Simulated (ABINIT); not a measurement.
# Effective mass calculation, with input and output: SrC2 (part 1 of 3)

System: SrC2 (3 atoms in the cell).
Method: Kohn-Sham DFT of a periodic cell, LDA, PseudoDojo NC SR LDA v0.4.1 standard, no spin polarisation (ABINIT 10.8.3).

The structure derives from an entry of the Crystallography Open Database.

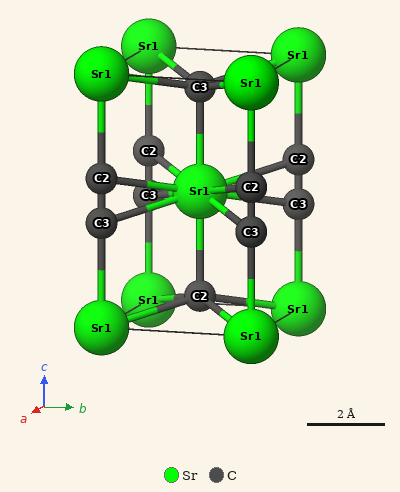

**Figure 1.** The structure (ball-and-stick view of the cell 2 times as large as that of the calculation, set on its symmetry axes, seen slightly off an axis; atoms are numbered from 1 in the order of the input). Near neighbours in the crystal (not all of them lie inside the picture): Sr has 10 C at 2.79 to 2.97 Å; C has 1 C at 1.19 Å and 5 Sr at 2.79 to 2.97 Å.

The input:
```
ndtset 3

pp_dirpath "./"
pseudos "Sr.upf, C.upf"

acell 3*1.0 Angstrom
rprim
    -2.0571500000     2.0571500000     3.3830000000
     2.0571500000    -2.0571500000     3.3830000000
     2.0571500000     2.0571500000    -3.3830000000
ntypat 2
znucl 38 6
natom 3
typat 1 2 2
xred
            0.0            0.0            0.0
   0.5880000000   0.5880000000            0.0
   0.4120000000   0.4120000000            0.0

ecut 31.0

ixc 7

occopt 1

nstep 80
diemac 6.0

iomode 3
prteig 0
prtebands 0

kptopt1 1
ngkpt1 6 6 6
nshiftk1 1
shiftk1 0.0 0.0 0.0
nband1 9
tolvrs1 1.0e-14
prtden1 1
prtwf1 0

kptopt2 0
nkpt2 2
kpt2
  -0.4285714300 -0.4285714300 0.4285714300
  -0.4285714300 0.4285714300 0.0
istwfk2 2*1
nband2 14
getden2 1
kptopt3 0
nkpt3 2
kpt3
  -0.4285714300 -0.4285714300 0.4285714300
  -0.4285714300 0.4285714300 0.0
istwfk3 2*1
nband3 14
getden3 1

iscf2 -2
nbdbuf2 2
tolwfr2 1.0e-20
nstep2 200

iscf3 -3
getwfk3 2
rfelfd3 2
rfdir3 1 1 1
nqpt3 1
qpt3 0.0 0.0 0.0
tolwfr3 1.0e-20
nbdbuf3 2
nstep3 200
efmas3 1
efmas_bands3 9 9 10 10
efmas_calc_dirs3 1
efmas_n_dirs3 5
efmas_dirs3
  1 0 0
  0 1 0
  0 0 1
  1 1 0
  1 1 1
efmas_ntheta3 60
prtwf3 0
prtden3 0
prtpot3 0
```

Command:
```bash
abinit run.abi > log 2>&1
```

The program's output:
```
.Version 10.8.3 of ABINIT
 DATASET    1 : space group I4/m m m (#139); Bravais tI (body-center tetrag.)
================================================================================
 Values of the parameters that define the memory need for DATASET  1.
     intxc =       0    ionmov =       0      iscf =       7    lmnmax =       6
     lnmax =       6     mgfft =      45  mpssoang =       3    mqgrid =    3001
     natom =       3  nloc_mem =       1    nspden =       1   nspinor =       1
    nsppol =       1      nsym =      16    n1xccc =    2501    ntypat =       2
    occopt =       1   xclevel =       1
       mpw =        3206          nfft =       91125          nkpt =          30
================================================================================
================================================================================

 DATASET    2 : space group I4/m m m (#139); Bravais tI (body-center tetrag.)
================================================================================
 Values of the parameters that define the memory need for DATASET  2.
     intxc =       0    ionmov =       0      iscf =      -2    lmnmax =       6
     lnmax =       6     mgfft =      45  mpssoang =       3    mqgrid =    3001
     natom =       3  nloc_mem =       1    nspden =       1   nspinor =       1
    nsppol =       1      nsym =      16    n1xccc =    2501    ntypat =       2
    occopt =       1   xclevel =       1
       mpw =        3176          nfft =       91125          nkpt =           2
================================================================================
================================================================================

 DATASET    3 : space group I4/m m m (#139); Bravais tI (body-center tetrag.)
================================================================================
 Values of the parameters that define the memory need for DATASET  3 (RF).
     intxc =       0      iscf =      -3    lmnmax =      18     lnmax =       6
     mgfft =      45  mpssoang =       3    mqgrid =    3001     natom =       3
  nloc_mem =       1    nspden =       1   nspinor =       1    nsppol =       1
      nsym =      16    n1xccc =    2501    ntypat =       2    occopt =       1
   xclevel =       1
      nfft =       91125          nkpt =           2
================================================================================
================================================================================

--------------------------------------------------------------------------------
------------- Echo of variables that govern the present computation ------------
--------------------------------------------------------------------------------
 -outvars: echo values of preprocessed input variables --------
            acell      1.8897261259E+00  1.8897261259E+00  1.8897261259E+00 Bohr
              amu      8.76200000E+01  1.20110000E+01
           diemac      6.00000000E+00
             ecut      3.10000000E+01 Hartree
           getden1          0
           getden2          1
           getden3          1
           getwfk1          0
           getwfk2          0
           getwfk3          2
             iscf1          7
             iscf2         -2
             iscf3         -3
              ixc           7
           jdtset        1    2    3
           kptopt1          1
           kptopt2          0
           kptopt3          0
         kptrlatt        6    0    0      0    6    0      0    0    6
          kptrlen1     4.66494012E+01
          kptrlen2     3.00000000E+01
          kptrlen3     3.00000000E+01
            natom           3
            nband1          9
            nband2         14
            nband3         14
           nbdbuf1          0
           nbdbuf2          2
           nbdbuf3          2
           ndtset           3
            ngfft          45      45      45
             nkpt1         30
             nkpt2          2
             nkpt3          2
             nqpt1          0
             nqpt2          0
             nqpt3          1
            nstep1         80
            nstep2        200
            nstep3        200
             nsym          16
           ntypat           2
        optdriver1          0
        optdriver2          0
        optdriver3          1
           prtden1          1
           prtden2          1
           prtden3          0
        prtebands           0
           prteig           0
            prtwf1          0
            prtwf2          1
            prtwf3          0
           rfelfd1          0
           rfelfd2          0
           rfelfd3          2
            rprim     -2.0571500000E+00  2.0571500000E+00  3.3830000000E+00
                       2.0571500000E+00 -2.0571500000E+00  3.3830000000E+00
                       2.0571500000E+00  2.0571500000E+00 -3.3830000000E+00
           shiftk1     0.00000000E+00  0.00000000E+00  0.00000000E+00
           shiftk2     5.00000000E-01  5.00000000E-01  5.00000000E-01
           shiftk3     5.00000000E-01  5.00000000E-01  5.00000000E-01
          spgroup         139
           tolvrs1     1.00000000E-14
           tolvrs2     0.00000000E+00
           tolvrs3     0.00000000E+00
           tolwfr1     0.00000000E+00
           tolwfr2     1.00000000E-20
           tolwfr3     1.00000000E-20
            typat      1  2  2
           useylm1          0
           useylm2          0
           useylm3          1
           xangst      0.0000000000E+00  0.0000000000E+00  0.0000000000E+00
                       3.2788335578E-16 -3.2996744749E-16  3.9784080000E+00
                       2.2847291342E-17 -2.4307573286E-17  2.7875920000E+00
            xcart      0.0000000000E+00  0.0000000000E+00  0.0000000000E+00
                       6.1960974368E-16 -6.2354810622E-16  7.5181015371E+00
                       4.3175123355E-17 -4.5934656295E-17  5.2677854308E+00
             xred      0.0000000000E+00  0.0000000000E+00  0.0000000000E+00
                       5.8800000000E-01  5.8800000000E-01 -5.0654830869E-19
                       4.1200000000E-01  4.1200000000E-01 -3.5492840677E-19
            znucl       38.00000    6.00000

================================================================================

 chkinp: Checking input parameters for consistency, jdtset=   1.

 chkinp: Checking input parameters for consistency, jdtset=   2.

 chkinp: Checking input parameters for consistency, jdtset=   3.

================================================================================
== DATASET  1 ==================================================================

--- !DatasetInfo
iteration_state: {dtset: 1, }
dimensions: {natom: 3, nkpt: 30, mband: 9, nsppol: 1, nspinor: 1, nspden: 1, mpw: 3206, }
cutoff_energies: {ecut:  31.0, pawecutdg:  -1.0, }
electrons: {nelect:   1.80000000E+01, charge:   0.00000000E+00, occopt:   1.00000000E+00, tsmear:   1.00000000E-02, }
meta: {optdriver: 0, ionmov: 0, optcell: 0, iscf: 7, paral_kgb: 0, }
...

 Exchange-correlation functional for the present dataset will be:
  LDA: Perdew-Wang 92 LSD fit to Ceperley-Alder data - ixc=7
  J.P.Perdew and Y.Wang, PRB 45, 13244 (1992)

 Real(R)+Recip(G) space primitive vectors, cartesian coordinates (Bohr,Bohr^-1):
 R(1)= -3.8874501  3.8874501  6.3929435  G(1)=  0.0000000  0.1286190  0.0782112
 R(2)=  3.8874501 -3.8874501  6.3929435  G(2)=  0.1286190  0.0000000  0.0782112
 R(3)=  3.8874501  3.8874501 -6.3929435  G(3)=  0.1286190  0.1286190  0.0000000
 Unit cell volume ucvol=  3.8644751E+02 bohr^3
 Angles (23,13,12)=  1.25090300E+02  1.25090300E+02  8.13885196E+01 degrees

 getcut: wavevector=  0.0000  0.0000  0.0000  ngfft=  45  45  45
         ecut(hartree)=     31.000   => boxcut(ratio)=   2.08314

--- Pseudopotential description ------------------------------------------------
- pspini: atom type   1  psp file is ./Sr.upf
  38.00000  10.00000  180309                  znucl, zion, pspdat
12 -1012 2 -1 1812                            pspcod,pspxc,lmax,lloc,mmax
     nproj     2     2     2

- pspini: atom type   2  psp file is ./C.upf
   6.00000   4.00000  180309                  znucl, zion, pspdat
12 -1012 1 -1 1234                            pspcod,pspxc,lmax,lloc,mmax
     nproj     2     2     0

   3.76609279E+02                                ecore*ucvol(ha*bohr**3)
--------------------------------------------------------------------------------

================================================================================

--- !BeginCycle
iteration_state: {dtset: 1, }
solver: {iscf: 7, nstep: 80, nline: 4, wfoptalg: 0, }
tolerances: {tolvrs: 1.00E-14, }
...

     iter   Etot(hartree)      deltaE(h)  residm     vres2
 ETOT  1  -46.108250531027    -4.611E+01 1.258E-01 1.344E+03
 ETOT  2  -46.234809020027    -1.266E-01 3.367E-04 5.018E+02
 ETOT  3  -46.309211629429    -7.440E-02 1.685E-03 7.909E+00
 ETOT  4  -46.310223663861    -1.012E-03 1.648E-05 1.398E-01
 ETOT  5  -46.310238706599    -1.504E-05 6.529E-07 2.162E-03
 ETOT  6  -46.310238922588    -2.160E-07 1.045E-08 2.135E-05
 ETOT  7  -46.310238924161    -1.573E-09 8.691E-10 3.380E-06
 ETOT  8  -46.310238924561    -3.999E-10 1.767E-11 7.690E-08
 ETOT  9  -46.310238924571    -1.028E-11 1.565E-12 2.407E-09
 ETOT 10  -46.310238924571     7.105E-14 2.644E-14 8.457E-11
 ETOT 11  -46.310238924572    -4.405E-13 1.987E-15 4.699E-13
 ETOT 12  -46.310238924572    -4.974E-14 1.002E-16 5.915E-14
 ETOT 13  -46.310238924573    -1.513E-12 4.931E-18 8.315E-16

 At SCF step   13       vres2   =  8.31E-16 < tolvrs=  1.00E-14 =>converged.

 Cartesian components of stress tensor (hartree/bohr^3)
  sigma(1 1)=  1.77463785E-04  sigma(3 2)=  0.00000000E+00
  sigma(2 2)=  1.77463785E-04  sigma(3 1)=  0.00000000E+00
  sigma(3 3)= -4.99316388E-04  sigma(2 1)=  0.00000000E+00

--- !ResultsGS
iteration_state: {dtset: 1, }
comment   : Summary of ground state results
lattice_vectors:
- [ -3.8874501,   3.8874501,   6.3929435, ]
- [  3.8874501,  -3.8874501,   6.3929435, ]
- [  3.8874501,   3.8874501,  -6.3929435, ]
lattice_lengths: [   8.43174,    8.43174,    8.43174, ]
lattice_angles: [125.090, 125.090,  81.389, ] # degrees, (23, 13, 12)
lattice_volume:   3.8644751E+02
convergence: {deltae: -1.513E-12, res2:  8.315E-16, residm:  4.931E-18, diffor: null, }
etotal    :  -4.63102389E+01
entropy   :   0.00000000E+00
fermie    :   1.07930702E-01
cartesian_stress_tensor: # hartree/bohr^3
- [  1.77463785E-04,   0.00000000E+00,   0.00000000E+00, ]
- [  0.00000000E+00,   1.77463785E-04,   0.00000000E+00, ]
- [  0.00000000E+00,   0.00000000E+00,  -4.99316388E-04, ]
pressure_GPa:   1.4160E+00
xred      :
- [  0.0000E+00,   0.0000E+00,   0.0000E+00, Sr]
- [  5.8800E-01,   5.8800E-01,  -5.0655E-19,  C]
- [  4.1200E-01,   4.1200E-01,  -3.5493E-19,  C]
cartesian_forces: # hartree/bohr
- [  1.33930433E-19,   9.38578897E-18,  -0.00000000E+00, ]
- [ -9.87965235E-18,  -4.22611572E-17,   1.22550738E-01, ]
- [  9.74572191E-18,   3.28753683E-17,  -1.22550738E-01, ]
force_length_stats: {min:   9.38674448E-18, max:   1.22550738E-01, mean:   8.17004919E-02, }
...

 Integrated electronic density in atomic spheres:
 ------------------------------------------------
 Atom  Sphere_radius  Integrated_density
    1        2.00000          6.73154405
    2        2.00000          4.36910401
    3        2.00000          4.36910401
================================================================================

 ----iterations are completed or convergence reached----

 Mean square residual over all n,k,spin=   70.401E-21; max=  49.313E-19
 reduced coordinates (array xred) for    3 atoms
       0.000000000000      0.000000000000      0.000000000000
       0.588000000000      0.588000000000     -0.000000000000
       0.412000000000      0.412000000000     -0.000000000000
 rms dE/dt=  6.3969E-01; max dE/dt=  7.8346E-01; dE/dt below (all hartree)
    1       0.000000000000      0.000000000000      0.000000000000
    2      -0.783459940774     -0.783459940774      0.783459940774
    3       0.783459940774      0.783459940774     -0.783459940774

 cartesian coordinates (angstrom) at end:
    1      0.00000000000000     0.00000000000000     0.00000000000000
    2      0.00000000000000    -0.00000000000000     3.97840800000000
    3      0.00000000000000    -0.00000000000000     2.78759200000000

 cartesian forces (hartree/bohr) at end:
    1      0.00000000000000     0.00000000000000    -0.00000000000000
    2     -0.00000000000000    -0.00000000000000     0.12255073781599
    3      0.00000000000000     0.00000000000000    -0.12255073781599
 frms,max,avg= 5.7770972E-02 1.2255074E-01   0.000E+00  0.000E+00  0.000E+00 h/b

 cartesian forces (eV/Angstrom) at end:
    1      0.00000000000000     0.00000000000000    -0.00000000000000
    2     -0.00000000000000    -0.00000000000000     6.30181231352093
    3      0.00000000000000     0.00000000000000    -6.30181231352093
 frms,max,avg= 2.9707028E+00 6.3018123E+00   0.000E+00  0.000E+00  0.000E+00 e/A
 length scales=  1.889726125908  1.889726125908  1.889726125908 bohr
              =  1.000000000000  1.000000000000  1.000000000000 angstroms
 Fermi (or HOMO) energy (hartree) =   0.10793   Average Vxc (hartree)=  -0.34911
 Eigenvalues (hartree) for nkpt=  30  k points:
 kpt#   1, nband=  9, wtk=  0.00463, kpt=  0.0000  0.0000  0.0000 (reduced coord)
  -1.10733   -0.44617   -0.44617   -0.44187   -0.35186    0.02846    0.03990    0.06830
   0.06830
 prteigrs : prtvol=0 or 1, do not print more k-points.

--- !EnergyTerms
iteration_state     : {dtset: 1, }
comment             : Components of total free energy in Hartree
kinetic             :  1.73137089874035E+01
hartree             :  8.20870579773589E+00
xc                  : -1.25349108091885E+01
Ewald energy        : -3.20746023263496E+01
psp_core            :  9.74541874746007E-01
local_psp           : -3.28981391968354E+01
non_local_psp       :  4.70045674791475E+00
total_energy        : -4.63102389245734E+01
total_energy_eV     : -1.26016579852023E+03
band_energy         : -5.24550494492452E+00
...

 Cartesian components of stress tensor (hartree/bohr^3)
  sigma(1 1)=  1.77463785E-04  sigma(3 2)=  0.00000000E+00
  sigma(2 2)=  1.77463785E-04  sigma(3 1)=  0.00000000E+00
  sigma(3 3)= -4.99316388E-04  sigma(2 1)=  0.00000000E+00

-Cartesian components of stress tensor (GPa)         [Pressure=  1.4160E+00 GPa]
- sigma(1 1)=  5.22116482E+00  sigma(3 2)=  0.00000000E+00
- sigma(2 2)=  5.22116482E+00  sigma(3 1)=  0.00000000E+00
- sigma(3 3)= -1.46903953E+01  sigma(2 1)=  0.00000000E+00

================================================================================
== DATASET  2 ==================================================================

--- !DatasetInfo
iteration_state: {dtset: 2, }
dimensions: {natom: 3, nkpt: 2, mband: 14, nsppol: 1, nspinor: 1, nspden: 1, mpw: 3176, }
cutoff_energies: {ecut:  31.0, pawecutdg:  -1.0, }
electrons: {nelect:   1.80000000E+01, charge:   0.00000000E+00, occopt:   1.00000000E+00, tsmear:   1.00000000E-02, }
meta: {optdriver: 0, ionmov: 0, optcell: 0, iscf: -2, paral_kgb: 0, }
...

 mkfilename : getden/=0, take file _DEN from output of DATASET   1.

 Exchange-correlation functional for the present dataset will be:
  LDA: Perdew-Wang 92 LSD fit to Ceperley-Alder data - ixc=7
  J.P.Perdew and Y.Wang, PRB 45, 13244 (1992)

 Real(R)+Recip(G) space primitive vectors, cartesian coordinates (Bohr,Bohr^-1):
 R(1)= -3.8874501  3.8874501  6.3929435  G(1)=  0.0000000  0.1286190  0.0782112
 R(2)=  3.8874501 -3.8874501  6.3929435  G(2)=  0.1286190  0.0000000  0.0782112
 R(3)=  3.8874501  3.8874501 -6.3929435  G(3)=  0.1286190  0.1286190  0.0000000
 Unit cell volume ucvol=  3.8644751E+02 bohr^3
 Angles (23,13,12)=  1.25090300E+02  1.25090300E+02  8.13885196E+01 degrees

 getcut: wavevector=  0.0000  0.0000  0.0000  ngfft=  45  45  45
         ecut(hartree)=     31.000   => boxcut(ratio)=   2.08314
--------------------------------------------------------------------------------
```

The ABINIT run behind this (3 atoms in its input) took 61 s of wall time on one thread of Arm Neoverse V1. The host was shared with other jobs.
